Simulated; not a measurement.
# C₃H₉AlB₂: single points with varied inputs, part 2 of 2

Gaussian basis; the settings change from run to run.

### Step 9. PBE-QIDH/aug-cc-pVDZ

Options: multiplicity 3, a grid of angular degree 47, the search for lower states set to full.

The input, in.yaml:

```yaml
crystal:
  periodic: [false, false, false]
  atoms:
    - {symbol: C, position_ang: [-0.590677, -2.169234, 0.910282]}
    - {symbol: B, position_ang: [0.027804, -0.898105, 0.248102]}
    - {symbol: C, position_ang: [1.460543, -0.876798, -0.425145]}
    - {symbol: B, position_ang: [1.847012, 0.524920, 0.037580]}
    - {symbol: Al, position_ang: [-0.125029, 1.224756, -0.099323]}
    - {symbol: C, position_ang: [-1.337851, 2.661040, -0.636869]}
    - {symbol: H, position_ang: [-0.161288, -3.113407, 0.560625]}
    - {symbol: H, position_ang: [-1.679564, -2.221144, 0.857966]}
    - {symbol: H, position_ang: [-0.337955, -2.094561, 1.978906]}
    - {symbol: H, position_ang: [2.102169, -1.751959, -0.531750]}
    - {symbol: H, position_ang: [0.681314, -0.862064, -1.270918]}
    - {symbol: H, position_ang: [2.836625, 0.682452, 0.693810]}
    - {symbol: H, position_ang: [-0.947806, 3.647523, -0.373507]}
    - {symbol: H, position_ang: [-1.465829, 2.645636, -1.725319]}
    - {symbol: H, position_ang: [-2.331369, 2.550046, -0.195141]}
basis:
  gaussian: {orbitals: aug-cc-pVDZ, final_grid: {core_spheres: 20, valence_spheres: 16, degree: 47}}
magnetization: {spin_polarized: true, initial_magnetization: 2}
hamiltonian: {xc: {name: PBE-QIDH}}
scf: {lower_state_search: full}
output: {forces: true}
```

On the command line:

```bash
dft run in.yaml --threads 4 --pin off --events-out ev --progress --plain --max-ram 10444MiB
```

Output, cut to the lines that bear on the results:

```text
Functional definition: PBE-QIDH
  name "PBE-QIDH"
  cite "Brémond, Sancho-García, Pérez-Jiménez & Adamo, J. Chem. Phys. 141, 031101 (2014) doi:10.1063/1.4890314"
  cite "Perdew, Burke & Ernzerhof, Phys. Rev. Lett. 77, 3865 (1996) doi:10.1103/PhysRevLett.77.3865"
[...]
2200 factors; integrals over basis functions are off by at most 1.1e-3 eV
[...]
mean field -11183.46219618 eV, -410.9846552868 hartree, gradient 6.2e-6 eV, S^2 2.017666; 6 other end points of the search recorded, 0 dependent functions left out
10 core orbitals not correlated: weight in the atoms' cores, before any rotation towards them, 1.000 or more for the frozen orbitals, at most 0.000 for the correlated occupied ones
reference -11183.46223476 eV, -410.9846567044 hartree; 16, 14 occupied and 197, 199 virtual orbitals, 2200 factors
second order -21.30445269 eV of doubles, -0.00000000 eV of singles
[...]
Atom 5 at    -1.337851     2.661040    -0.636869 Å, force     0.030532     0.030368    -0.062127 eV/Å
Atom 6 at    -0.161288    -3.113407     0.560625 Å, force     0.086903     0.096777    -0.258640 eV/Å
Atom 7 at    -1.679564    -2.221144     0.857966 Å, force    -0.164283    -0.089802     0.006856 eV/Å
Atom 8 at    -0.337955    -2.094561     1.978906 Å, force    -0.034225    -0.057090     0.063596 eV/Å
Atom 9 at     2.102169    -1.751959    -0.531750 Å, force     0.074387    -0.152064     0.274622 eV/Å
Atom 10 at     0.681314    -0.862064    -1.270918 Å, force     1.562067    -0.251205    -0.279751 eV/Å
Atom 11 at     2.836625     0.682452     0.693810 Å, force    -0.124933     0.659271     0.026827 eV/Å
Atom 12 at    -0.947806     3.647523    -0.373507 Å, force     0.016602     0.150739     0.091721 eV/Å
Atom 13 at    -1.465829     2.645636    -1.725319 Å, force    -0.002298    -0.009329    -0.080291 eV/Å
Atom 14 at    -2.331369     2.550046    -0.195141 Å, force    -0.129338     0.011681     0.121972 eV/Å
Dipole moment:    -0.226479    -0.106971    -0.081331 e Å
```

It took 69 s on 4 threads of Intel Xeon 6975P-C, shared host; peak memory 1.4 GiB.

Largest force 2.420 eV/Å, dipole 1.26 D, ⟨S²⟩ 2.018.

### Step 10. RPBE/6-31++G**

Set apart from the defaults: atoms shaken by 0.03 Å.

The input, in.yaml:

```yaml
crystal:
  periodic: [false, false, false]
  atoms:
    - {symbol: C, position_ang: [-0.647179, -2.161703, 0.970616]}
    - {symbol: B, position_ang: [0.040477, -0.918389, 0.244619]}
    - {symbol: C, position_ang: [1.466697, -0.858786, -0.395538]}
    - {symbol: B, position_ang: [1.853082, 0.497924, 0.044445]}
    - {symbol: Al, position_ang: [-0.122965, 1.204211, -0.079973]}
    - {symbol: C, position_ang: [-1.283371, 2.632084, -0.662329]}
    - {symbol: H, position_ang: [-0.116559, -3.105034, 0.556654]}
    - {symbol: H, position_ang: [-1.657213, -2.256075, 0.869394]}
    - {symbol: H, position_ang: [-0.323356, -2.118893, 1.967412]}
    - {symbol: H, position_ang: [2.127578, -1.777629, -0.527784]}
    - {symbol: H, position_ang: [0.661817, -0.874284, -1.243379]}
    - {symbol: H, position_ang: [2.814155, 0.707083, 0.725946]}
    - {symbol: H, position_ang: [-0.974205, 3.615351, -0.353975]}
    - {symbol: H, position_ang: [-1.462212, 2.649197, -1.769086]}
    - {symbol: H, position_ang: [-2.332412, 2.486796, -0.168068]}
basis:
  gaussian: {orbitals: "6-31++G**"}
hamiltonian: {xc: {name: RPBE}}
output: {forces: true}
```

The command is unchanged.

Output, cut to the lines that bear on the results:

```text
Functional definition: RPBE
  name "RPBE"
  cite "Hammer, Hansen & Nørskov, Phys. Rev. B 59, 7413 (1999) doi:10.1103/PhysRevB.59.7413"
  cite "Perdew, Burke & Ernzerhof, Phys. Rev. Lett. 77, 3865 (1996) doi:10.1103/PhysRevLett.77.3865"
[...]
1711 factors; their error is unknown
[...]
mean field -11204.98922993 eV, -411.7757591853 hartree, gradient 4.5e-5 eV, S^2 0.000000; 0 other end points of the search recorded, 0 dependent functions left out
[...]
reference -11204.98932645 eV, -411.7757627325 hartree; 25, 25 occupied and 147, 147 virtual orbitals, 1711 factors
Total energy: -11204.98932645 eV, -411.7757627325 hartree
Atom 0 at    -0.647179    -2.161703     0.970616 Å, force     4.202264    -0.883214    -2.754251 eV/Å
Atom 1 at     0.040477    -0.918389     0.244619 Å, force    -1.100371     0.158834     0.503769 eV/Å
[...]
Atom 5 at    -1.283371     2.632084    -0.662329 Å, force    -2.488611    -0.370916    -0.008519 eV/Å
Atom 6 at    -0.116559    -3.105034     0.556654 Å, force    -0.826094     0.799096     0.515340 eV/Å
Atom 7 at    -1.657213    -2.256075     0.869394 Å, force    -3.228300    -0.189276    -0.118054 eV/Å
Atom 8 at    -0.323356    -2.118893     1.967412 Å, force     0.338023     0.097716     2.168832 eV/Å
Atom 9 at     2.127578    -1.777629    -0.527784 Å, force    -0.510488     0.772144     0.086801 eV/Å
Atom 10 at     0.661817    -0.874284    -1.243379 Å, force    -0.085806     0.021646     0.048977 eV/Å
Atom 11 at     2.814155     0.707083     0.725946 Å, force     0.259414    -0.077130     0.099478 eV/Å
Atom 12 at    -0.974205     3.615351    -0.353975 Å, force     0.445712     0.895196     0.144380 eV/Å
Atom 13 at    -1.462212     2.649197    -1.769086 Å, force     0.100919    -0.018157     0.472897 eV/Å
Atom 14 at    -2.332412     2.486796    -0.168068 Å, force     1.323340     0.129376    -0.777734 eV/Å
Dipole moment:    -0.206589    -0.078285    -0.063212 e Å
```

Run time: 1.8 s. Hardware: 4 threads of Intel Xeon 6975P-C, shared host.

Largest force 5.101 eV/Å, dipole 1.10 D.

### Step 11. The runs in one table

| level | charge | multiplicity | geometry | functions | energy (eV) | time |
| --- | --- | --- | --- | --- | --- | --- |
| HF/pcseg-2 | 0 | 1 | relaxed | 310 | -11159.379 | 3.6 s |
| B2PLYP/def2-mTZVP | 1 | 2 | relaxed | 144 | -11189.560 | 2.8 s |
| B97/aug-cc-pVTZ | -1 | 2 | relaxed | 487 | -11205.390 | 2.7 min |
| wB97M-V/6-31++G** | 0 | 3 | relaxed | 172 | -11200.075 | 32 s |
| r2SCANh/def2-SVPD | 0 | 1 | relaxed | 196 | -11196.306 | 5.5 s |
| SVWN5/6-31G | 0 | 1 | relaxed | 76 | -11128.384 | 0.65 s |
| revPBE0/pcseg-2 | 0 | 1 | shaken | 310 | -11200.592 | 3.5 s |
| PBE-QIDH/aug-cc-pVDZ | 0 | 3 | relaxed | 223 | -11190.564 | 69 s |
| RPBE/6-31++G** | 0 | 1 | shaken | 172 | -11204.989 | 1.8 s |

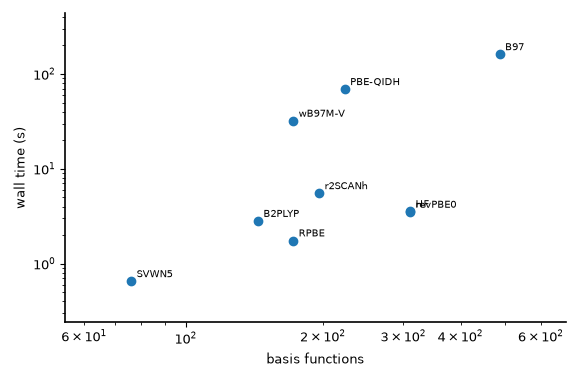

Wall time against the number of basis functions (shared host).

### Step 12. Summary of results

This closing draws on all 2 parts.

| quantity | value |
| --- | --- |
| runs | 9 |
| quickest | SVWN5/6-31G, 0.65 s |
| slowest | B97/aug-cc-pVTZ, 2.7 min |
| spread of total energies, same state and geometry | 67.9 eV |
| dipole, same state and geometry | 1.00 to 1.38 D |

In words: B97/aug-cc-pVTZ took 248 times as long as SVWN5/6-31G. The jobs differ in tasks and options as well as level. The totals spread over 68 eV; they can't be compared across methods or bases. At the PBE0-D4/def2-TZVP geometry and in the same state, the sound runs without point charges leave forces up to 0.76 eV/Å (HF/pcseg-2), against 10.6 eV/Å where the atoms were moved.
